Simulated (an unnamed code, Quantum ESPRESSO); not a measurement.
The same kind of calculation was made for two systems.

**A.** SiC (Moissanite 3C), space group F-43m.

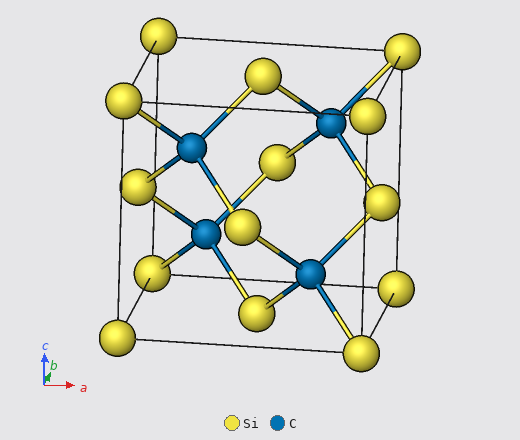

The structure (silicon yellow, carbon blue). Bonds to atoms that aren't drawn are left out. Some periodic images of atoms are drawn too.

Symmetry: F-43m, No. 216, cubic system. The conventional cell has a = 4.326 Å, b = 4.326 Å, c = 4.326 Å, α = 90.00°, β = 90.00°, γ = 90.00°. Nearest to Si lie 4 C at 1.87 Å. Nearest to C lie 4 Si at 1.87 Å. Farther neighbours are not listed.

```cif
data_structure
_symmetry_space_group_name_H-M 'P 1'
_symmetry_Int_Tables_number 1
_cell_length_a 3.0587
_cell_length_b 3.0587
_cell_length_c 3.0587
_cell_angle_alpha 60.000
_cell_angle_beta 60.000
_cell_angle_gamma 60.000
_cell_volume 20.23
loop_
_atom_site_label
_atom_site_type_symbol
_atom_site_fract_x
_atom_site_fract_y
_atom_site_fract_z
_atom_site_occupancy
Si1 Si 0.00000 0.00000 0.00000 1
C2 C 0.25000 0.25000 0.25000 1
```

Method: DFT LDA, scalar-relativistic, plane waves, PseudoDojo norm-conserving pseudopotentials (unnamed code). Run with cutoff 1115.67 eV, 12×12×12 k-mesh, fixed occupations.

**B.** AlN, space group Fm-3m.

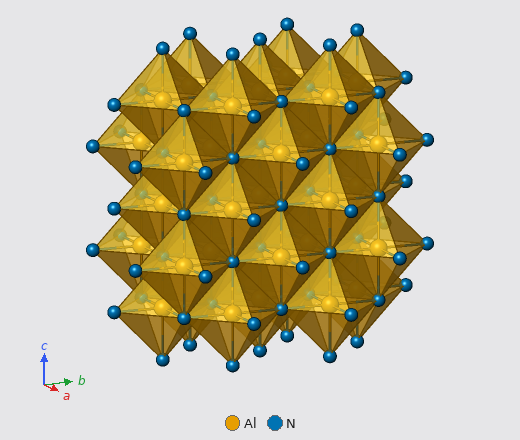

The structure (aluminium orange, nitrogen blue). 1×2×2 conventional cells are drawn.

Symmetry: Fm-3m, No. 225, cubic system. Conventional cell: a = 4.003 Å, b = 4.003 Å, c = 4.003 Å, α = 90.00°, β = 90.00°, γ = 90.00°. Nearest to Al lie 6 N at 2.00 Å. Nearest to N lie 6 Al at 2.00 Å. Farther neighbours and most contacts between anions are not listed.

```
Al N
1.0
    -2.00169    0.00000    2.00169
     0.00000    2.00169    2.00169
    -2.00169    2.00169    0.00000
Al N
1 1
Direct
  0.50000 0.50000 0.50000
  0.00000 0.00000 0.00000
```

Computed with the unnamed code: DFT LDA, scalar-relativistic, plane waves, PseudoDojo norm-conserving pseudopotentials. Settings: cutoff 1142.88 eV, 8×8×8 k-mesh, fixed occupations.

Which has the larger mean high-frequency dielectric tensor, and by how much?

Screening grows as the gap shrinks, and A has the smaller gap (1.31 eV against 4.77 eV). A: 6.87, against 4.95 for B. The difference is 1.92, a factor of 1.4.

For A:

High-frequency dielectric tensor:

```
6.87 0.00 0.00
0.00 6.87 0.00
0.00 0.00 6.87
```

For B:

```
4.95 0.00 0.00
0.00 4.95 0.00
0.00 0.00 4.95
```

What the underlying runs cost (unnamed code, DFPT phonons and Raman tensors, LDA, 2 atoms), all on 2 threads of Intel Xeon Platinum 8488C (Sapphire Rapids), shared host:

| formula | k-mesh | cutoff | wall time |
| --- | --- | --- | --- |
| AlN | 8×8×8 | 1142.9 eV | 63 s |
| SiC | 12×12×12 | 1115.7 eV | 77 s |

[Host names and launcher messages were left out of these logs when they were recorded.]

[Logs are printed without paths, hosts, clocks, repeated set-up lines and the standing remarks that a program may print on its own settings, such as how far it seeks lower states.]

[Hosts, paths, dates, database ids (printed as entryN), source tags and the programs' standing remarks are cut or masked in the printed files.]

[This study's Quantum ESPRESSO runs used a patched development version (8.0dev).]
